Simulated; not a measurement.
**GaN (P6_3mc):Ta_Ga, thermodynamic levels from a 72-atom cell**

Wanted: the transition levels of a substitutional impurity in GaN (P6_3mc), from a cell of 72 host atoms with 1 Ga taken out and 1 Ta put in.

Method: place-levels on r2SCAN runs: charge-transition levels and formation energies with image-charge correction and potential alignment at the atomic sites; PAW set soft_1.

The experiments to compare with:

For GaN, wurtzite (quoted literature value, sample not specified), “Momentum selectivity and anisotropy effects in the nitrogen K-edge resonant inelastic X-ray scattering from GaN” (2004, arxiv:cond-mat/0412304) quotes earlier work: band gap (experimental optical band gap (direct, Gamma)) 3.4 eV [Rounded literature optical gap quoted in passing for comparison with the calculation …].

**1. The starting structure**

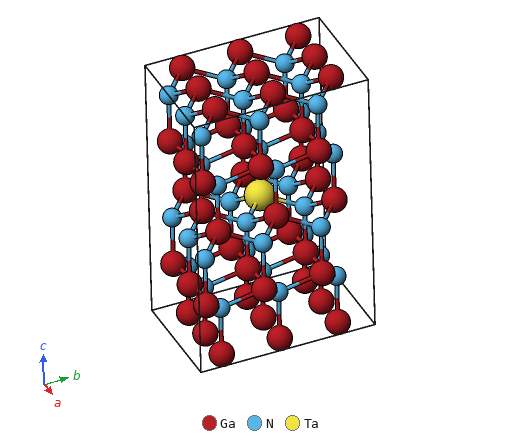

The starting structure, seen slightly off an axis (gallium red, nitrogen blue, tantalum yellow). Some periodic images of atoms are drawn too.

The cell holds 72 atoms: 35 Ga, 36 N and 1 Ta. Cell: a = 9.550 Å, b = 9.550 Å, c = 10.368 Å, α = 90.0°, β = 90.0°, γ = 120.0°. It derives from GaN (space group P6_3mc). Nearest the centre at fractional (0.444, 0.556, 0.500): Ta34 at 0.00 Å, N11 at 1.95 Å, N43 at 1.95 Å, N35 at 1.95 Å, N40 at 1.95 Å, Ga9 at 3.18 Å, Ga13 at 3.18 Å, Ga41 at 3.18 Å.

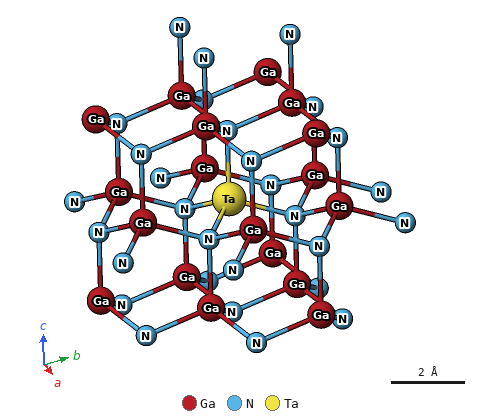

The atoms within 5 Å of the centre.

Structure file:

```xyz
72
Lattice="9.5498 0.0000 0.0000 -4.7749 8.2704 0.0000 0.0000 0.0000 10.3677" Properties=species:S:1:pos:R:3 pbc="T T T"
Ga    1.5916    0.9189    2.5873
Ga    0.0000    1.8379    5.1792
N     1.5916    0.9189    4.5405
N     0.0000    1.8379    1.9486
Ga    1.5916    0.9189    7.7711
Ga    0.0000    1.8379   10.3630
N     1.5916    0.9189    9.7243
N     0.0000    1.8379    7.1324
Ga    0.0000    3.6757    2.5873
Ga   -1.5916    4.5947    5.1792
N     0.0000    3.6757    4.5405
N    -1.5916    4.5947    1.9486
Ga    0.0000    3.6757    7.7711
Ga   -1.5916    4.5947   10.3630
N     0.0000    3.6757    9.7243
N    -1.5916    4.5947    7.1324
Ga   -1.5916    6.4325    2.5873
Ga   -3.1833    7.3515    5.1792
N    -1.5916    6.4325    4.5405
N    -3.1833    7.3515    1.9486
Ga   -1.5916    6.4325    7.7711
Ga   -3.1833    7.3515   10.3630
N    -1.5916    6.4325    9.7243
N    -3.1833    7.3515    7.1324
Ga    4.7749    0.9189    2.5873
Ga    3.1833    1.8379    5.1792
N     4.7749    0.9189    4.5405
N     3.1833    1.8379    1.9486
Ga    4.7749    0.9189    7.7711
Ga    3.1833    1.8379   10.3630
N     4.7749    0.9189    9.7243
N     3.1833    1.8379    7.1324
Ga    3.1833    3.6757    2.5873
Ta    1.5916    4.5947    5.1792
N     3.1833    3.6757    4.5405
N     1.5916    4.5947    1.9486
Ga    3.1833    3.6757    7.7711
Ga    1.5916    4.5947   10.3630
N     3.1833    3.6757    9.7243
N     1.5916    4.5947    7.1324
Ga    1.5916    6.4325    2.5873
Ga    0.0000    7.3515    5.1792
N     1.5916    6.4325    4.5405
N     0.0000    7.3515    1.9486
Ga    1.5916    6.4325    7.7711
Ga    0.0000    7.3515   10.3630
N     1.5916    6.4325    9.7243
N     0.0000    7.3515    7.1324
Ga    7.9582    0.9189    2.5873
Ga    6.3665    1.8379    5.1792
N     7.9582    0.9189    4.5405
N     6.3665    1.8379    1.9486
Ga    7.9582    0.9189    7.7711
Ga    6.3665    1.8379   10.3630
N     7.9582    0.9189    9.7243
N     6.3665    1.8379    7.1324
Ga    6.3665    3.6757    2.5873
Ga    4.7749    4.5947    5.1792
N     6.3665    3.6757    4.5405
N     4.7749    4.5947    1.9486
Ga    6.3665    3.6757    7.7711
Ga    4.7749    4.5947   10.3630
N     6.3665    3.6757    9.7243
N     4.7749    4.5947    7.1324
Ga    4.7749    6.4325    2.5873
Ga    3.1833    7.3515    5.1792
N     4.7749    6.4325    4.5405
N     3.1833    7.3515    1.9486
Ga    4.7749    6.4325    7.7711
Ga    3.1833    7.3515   10.3630
N     4.7749    6.4325    9.7243
N     3.1833    7.3515    7.1324
```

Known beforehand: the electronic dielectric constant, (5.83, 5.83, 6.02), and the static one, (10.10, 10.10, 11.19), computed on the host (DFPT, PBEsol, on the r2SCAN cell), and a cell off the functional's own equilibrium shifts the ionic part.

The cell's shortest repeat is 9.5 Å.

**2. What was run first**

A transition level is the Fermi level at which two charge states cost the same, so each charge needs its own total energy, at its own relaxed structure.

Each atom starts 0.05 Å or so off its site in a random direction: a symmetric start keeps its symmetry, and would miss off-centre moves and Jahn–Teller distortions. Forces are taken at one point at (¼, ¼, ¼). The cell holds 1 electron more than the neutral one, with a uniform background that keeps it neutral on the whole. The electron count is odd, so at least one spin is unpaired; this run locks the moment at 1 μB.

The sampling was tested on the host first: at the k-points planned (1x1x1 shifted 0.25 0.25 0.25) its energy lies -0.023 eV an atom from the dense-mesh value, a large miss, so this sampling is coarse for the host.

One state's input; the others differ in charge, spin, start and seed, and in occupations where the table says so.

Input file qm1_M1.relax/input.yaml:

```yaml
crystal:
  lattice:
    - [3.18327254, 0.0, 0.0]
    - [-1.59163627, 2.75679489, 0.0]
    - [0.0, 0.0, 5.18383161]
  atoms:
    - { symbol: Ga, position: [0.66666667, 0.33333333, 0.49910624] }
    - { symbol: Ga, position: [0.33333333, 0.66666667, 0.99910624] }
    - { symbol: "N", position: [0.66666667, 0.33333333, 0.87589376] }
    - { symbol: "N", position: [0.33333333, 0.66666667, 0.37589376] }
  supercell: [3, 3, 2]
  defects: [{ substitution: { at: 33, symbol: Ta } }]
total_charge: -1
basis:
  ecutwfc: 500
  xc_grid: 2
hamiltonian:
  xc: r2scan
  pseudopotentials: { kind: paw, paw: { folder: soft_1 } }
kpoints:
  mp_grid: { grid: [1, 1, 1], shift: [0.25, 0.25, 0.25] }
magnetization:
  spin_polarized: true
  initial_magnetization: 1
  spin_locking: { lock_magnetization: hard }
scf:
  occupations: { method: fixed }
  max_iter: 100
output:
  forces: true
  charged_corrections: { epsilon: [5.83, 5.83, 6.02], static_epsilon: [10.1, 10.1, 11.19] }
relax:
  f_tol: 0.02
  max_steps: 80
  random_displacement: { amplitude: 0.05, seed: 4932 }
checkpoint:
  write: "../qm1_M1.relax.run"
  compress: false
  write_wavefunctions: true
  write_every: 100000
```

Started as:

```sh
$ dft run input.yaml --threads 4 --pin off --max-ram 15073MiB --backend cpu --events-out ev --progress --plain --runs-dir out
```

The relaxed structure is kept and the sampling changed to a 2×2×2 shifted mesh.

The run of this state that the levels use, under r2SCAN:

Input file qm1_M1.point/input.yaml:

```yaml
crystal:
  checkpoint: "../qm1_M1.relax.run"
  host: checkpoint
total_charge: -1
basis:
  ecutwfc: 500
  xc_grid: 2
hamiltonian:
  xc: r2scan
  pseudopotentials: { kind: paw, paw: { folder: soft_1 } }
kpoints:
  mp_grid: { grid: [2, 2, 2], shift: [0.5, 0.5, 0.5] }
magnetization:
  spin_polarized: true
  initial_magnetization: 1
  spin_locking: { lock_magnetization: hard }
scf:
  occupations: { method: fermi_dirac, width: 0.01 }
  max_iter: 100
output:
  forces: true
  eigenvalues: true
  charged_corrections:
    epsilon: [5.83, 5.83, 6.02]
    static_epsilon: [10.1, 10.1, 11.19]
    defect_position: [0.444444, 0.555556, 0.499553]
  eigenstates: { localisation: true }
  populations: true
  efg: {}
checkpoint:
  read: "../qm1_M1.relax.run"
  write: "../qm1_M1.point.run"
  compress: false
  write_wavefunctions: false
  write_every: 100000
```

Relaxations under r2SCAN at one point at (¼, ¼, ¼); times on 4 threads of Arm Neoverse V1, shared host:

| charge | moment (μB) | occupations | outcome | steps | largest displacement against the far atoms (Å) | time |
| --- | --- | --- | --- | --- | --- | --- |
| −1 | 1 | fixed | converged | 7 | 0.19 | 9.7 min |
| 0 | 0 | fixed | converged | 16 | 0.30 | 8.6 min |
| +1 | 1 | fixed | converged | 8 | 0.11 | 12 min |
| +2 | 0 | fixed | converged | 8 | 0.08 | 4.4 min |
| 0 | 2 | fixed | converged | 9 | 0.17 | 11 min |

Single points under r2SCAN at a 2×2×2 shifted mesh; times on 4 threads of Arm Neoverse V1, shared host:

| charge | moment (μB) | occupations | outcome | time |
| --- | --- | --- | --- | --- |
| −1 | 1 | fermi-dirac | converged | 57 min |
| 0 | 0 | fermi-dirac | converged | 3.7 min |
| +1 | 1 | fermi-dirac | converged | 10 min |
| +2 | 0 | fermi-dirac | converged | 3.3 min |
| 0 | 2 | fermi-dirac | converged | 9.5 min |

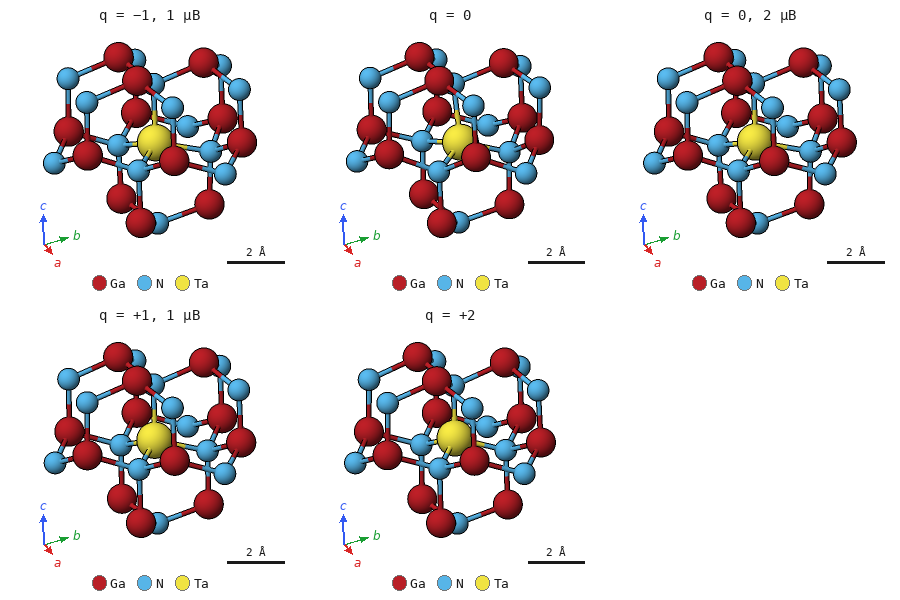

The structures near the centre after relaxation with r2SCAN, by charge.

Distances (Å) from Ta34 to the nearest atoms after relaxation with r2SCAN:

| charge | moment (μB) | 1. | 2. | 3. | 4. | 5. | 6. |
| --- | --- | --- | --- | --- | --- | --- | --- |
| −1 | 1 | N 2.04 | N 2.04 | N 2.05 | N 2.15 | N 2.97 | Ga 3.07 |
| 0 | 0 | N 1.93 | N 1.95 | N 2.14 | N 2.16 | Ga 2.94 | Ga 2.96 |
| 0 | 2 | N 2.04 | N 2.05 | N 2.05 | N 2.15 | N 3.00 | Ga 3.09 |
| +1 | 1 | N 1.97 | N 2.01 | N 2.01 | N 2.05 | N 3.09 | Ga 3.13 |
| +2 | 0 | N 1.95 | N 1.95 | N 1.95 | N 1.95 | N 3.19 | Ga 3.23 |

**3. place-levels, r2SCAN**

A charged cell interacts with its images and the background, and its potential has another zero than the host's. place-levels removes the first by a point-charge model, screened by the static dielectric constant since the ions have relaxed around the charge, and the second by comparing potentials at atoms far from the defect.

The host is a run of the defect-free crystal in the same cutoffs, grids and k-points, so that basis and sampling errors cancel in part in the differences. The host is run in a cell of 4 atoms on a matching mesh. Its band edges are searched through the zone by a band path, so the gap is smaller than, or equal to, that on the mesh. Chemical potentials are energies per atom of Ga (alpha-Ga (Cmce)) and Ta (bcc), run with the same functional and cutoff.

Input file levels.point.yaml:

```yaml
host:
  run: host.point.run
states: [qm1_M1.point.run, q0.point.run, qp1_M1.point.run, qp2.point.run, q0_M2.point.run]
geometry_from:
  qm1_M1.point.run: qm1_M1.relax.run
  q0.point.run: q0.relax.run
  qp1_M1.point.run: qp1_M1.relax.run
  qp2.point.run: qp2.relax.run
  q0_M2.point.run: q0_M2.relax.run
  host.point.run: host.relax.run
chemical_potentials:
  Ga:
    energy: -3790.270342
    dataset: <sha256 of the dataset>
  Ta:
    energy: -9945.170238
    dataset: "<sha256 of the dataset>"
epsilon: [5.83, 5.83, 6.02]
static_epsilon: [10.1, 10.1, 11.19]
vertical:
  - { from: qm1_M1.point.run, to: qm1_M1.point_neutral.run }
  - { from: qp1_M1.point.run, to: qp1_M1.point_neutral.run }
  - { from: qp2.point.run, to: qp2.point_neutral.run }
```

Started as:

```sh
$ dft place-levels levels.point.yaml -- --threads 4 --pin off --max-ram 15073MiB
```

Numbers of over 12 decimals in the logs are rounded to 6 here.

The program printed:

```text
[... repeated set-up lines and file paths are left out, and long positions are rounded to six places ...]
(+2/+1) 2.461 eV above the valence edge, in the conduction band; not on the lower envelope
(+1/0) 2.422 eV above the valence edge (+3.067 eV without the band-filling correction), in the conduction band; not on the lower envelope
(0/-1) 2.352 eV above the valence edge (+3.637 eV without the band-filling correction), 0.000 eV under the conduction edge; not on the lower envelope
(+2/-1) 2.412 eV above the valence edge (+3.055 eV without the band-filling correction), in the conduction band: charges between them are lowest nowhere
formation energy of charge +2: -2.873 eV with the Fermi level at the valence edge
formation energy of charge +1: -0.412 eV with the Fermi level at the valence edge
formation energy of charge 0: +2.010 eV with the Fermi level at the valence edge
formation energy of charge -1: +4.362 eV with the Fermi level at the valence edge
vertical -1 to 0: no energy, since no alignment is typed
  the change from vertical[0].from (qm1_M1.point.run) to vertical[0].to (qm1_M1.point_neutral.run): by its potential at epsilon [5.83, 5.83, 6.02] it stands at 0.456 0.544 0.473, with an rms radius of about 2.8 Å (1.5 1.5 1.8 Å across the planes of the cell's [...]
vertical +1 to 0: no energy, since no alignment is typed
  the change from vertical[1].from (qp1_M1.point.run) to vertical[1].to (qp1_M1.point_neutral.run): by its potential at epsilon [5.83, 5.83, 6.02] it is spread over the cell along a vector, with an rms radius of about 7.1 Å (4.0 4.0 4.3 Å across the planes of [...]
vertical +2 to 0: no energy, since no alignment is typed
  the change from vertical[2].from (qp2.point.run) to vertical[2].to (qp2.point_neutral.run): by its potential at epsilon [5.83, 5.83, 6.02] it stands at 0.463 0.538 0.507, with an rms radius of about 4.1 Å (2.2 2.2 2.6 Å across the planes of the cell's [...]
  edges by r2scan, gap 2.352 eV; the host is sampled to repeats of 19.10 Å
  the defect's cells are sampled to repeats of 19.10 Å, like sampling
  charge +2: -156526.7873 eV with its correction of +1.214 eV, at epsilon [10.1, 10.1, 11.19], aligned at sites: +0.1870 eV, mean over 33 atomic sites at or beyond 4.77 Å from the defect at [0.4444, 0.5556, 0.4996], with +0.000000 for the charge's moments and [...]
  charge +1: -156514.8569 eV with its correction of +0.408 eV, at epsilon [10.1, 10.1, 11.19], aligned at sites: +0.1985 eV, mean over 33 atomic sites at or beyond 4.77 Å from the defect at [0.4444, 0.5556, 0.4996], with +0.002898 for the charge's moments and [...]
  charge 0: +0.000 eV for its dipole among its images, +0.000 omitted
  states[4] (q0_M2.point.run): levels filled in part (TS 0.004 eV): its energy is of no whole electron's
  charge -1: -156489.2129 eV with its correction of -0.080 eV, at epsilon [10.1, 10.1, 11.19], aligned at sites: +0.2894 eV, mean over 33 atomic sites at or beyond 4.77 Å from the defect at [0.4444, 0.5556, 0.4996], with +0.000000 for the charge's moments and [...]
  states[0] (qm1_M1.point.run): levels filled in part (TS 0.002 eV): its energy is of no whole electron's
  charge 0: states[1] (q0.point.run) stands 0.316 eV higher, with a moment of 0.00 μB against 2.00
  of states[3] (qp2.point.run): it parts from the run at its places by a charge that spreads by about 2.2 Å along one vector (1.4 Å or more is wide), by its potential at epsilon [5.83, 5.83, 6.02], taken for that of held ions (one typed too small widens it), [...]
  of states[2] (qp1_M1.point.run): it parts from the run at its places by a charge that spreads by about 4 Å along one vector (1.4 Å or more is wide), by its potential at epsilon [5.83, 5.83, 6.02], taken for that of held ions (one typed too small widens it), [...]
  of states[4] (q0_M2.point.run): a band-filling correction moves a carrier to the host's band edge, which changes its energy by -0.645 eV; stability_check_not_made
  of states[0] (qm1_M1.point.run): it parts from the run at its places by a charge that spreads by about 1.5 Å along one vector (1.4 Å or more is wide), by its potential at epsilon [5.83, 5.83, 6.02], taken for that of held ions (one typed too small widens [...]
  of states[1] (q0.point.run): its displacements don't fall off away from the defect: farther atoms stand 0.026 Å off the host's places. [...]
  vertical[0].from (qm1_M1.point.run): levels filled in part (TS 0.002 eV): its energy is of no whole electron's
  of vertical[0].from (qm1_M1.point.run): its moments are held at its close (magnetization.spin_locking), by a field of 0.305 eV a Bohr magneton, and its energy and levels are of the state that this holds: a run that lets them go can end lower; [...]
  vertical[0].to (qm1_M1.point_neutral.run): levels filled in part (TS 0.017 eV): its energy is of no whole electron's
  of vertical[1].from (qp1_M1.point.run): stability_check_not_made; [...]
  vertical[1].to (qp1_M1.point_neutral.run): levels filled in part (TS 0.010 eV): its energy is of no whole electron's
  of vertical[2].from (qp2.point.run): it parts from the run at its places by a charge that spreads by about 2.2 Å along one vector (1.4 Å or more is wide), by its potential at epsilon [5.83, 5.83, 6.02], taken for that of held ions (one typed too small [...]
  vertical[2].to (qp2.point_neutral.run): levels filled in part (TS 0.010 eV): its energy is of no whole electron's
```

It took 0.58 s on 4 threads of Arm Neoverse V1, shared host.

[end of part 1 of 2]

[Logs are printed without paths, hosts, clocks, repeated set-up lines and the standing remarks that a program may print on its own settings, such as how far it seeks lower states.]

[Hosts, paths, dates, database ids (printed as entryN), source tags and the programs' standing remarks are cut or masked in the printed files.]

[Where a table of states has a column of steps, it counts the stored structures, which are thinned; the runs took as many ionic steps or more.]

[A defect's name tells the site on which it was built; relaxed atoms can leave that site.]

[For some hosts the program warned that the k-mesh of the response run may be too coarse for force constants and the static dielectric constant; such warnings are not shown here.]
